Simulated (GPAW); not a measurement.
# The band structure of KMgF₃

KMgF₃, cubic, space group Pm3̄m (No. 221); a = 3.986 Å. The plot shows bands computed with PBE in GPAW (a plane-wave cutoff of 600 eV). Dots are the computed points. Zero is the top of the valence band.

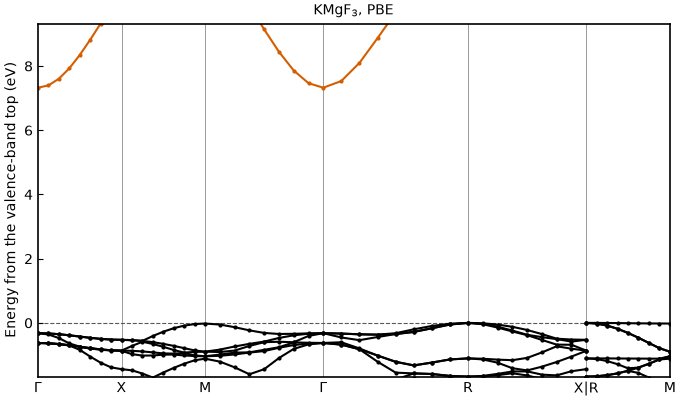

On the lines shown, the highest filled state is at R, the lowest empty one at Γ. That makes an indirect gap of 7.33 eV. Vertical transitions start at 7.65 eV, at Γ. PBE as a rule gives too small a gap, so the measured one is probably larger.

Measured cost of this study's runs, whether or not they are used above (GPAW, PBE, KMgF3, 5 atoms, cutoff 600 eV), all on 4 MPI ranks of Arm Neoverse V2, shared host:

| run | k-mesh | wall time |
| --- | --- | --- |
| SCF | 6×6×6 | 10 s |
| bands | – | 16 s |

Each time is that of one step. Some steps read the files of earlier runs, which need not all be listed here.
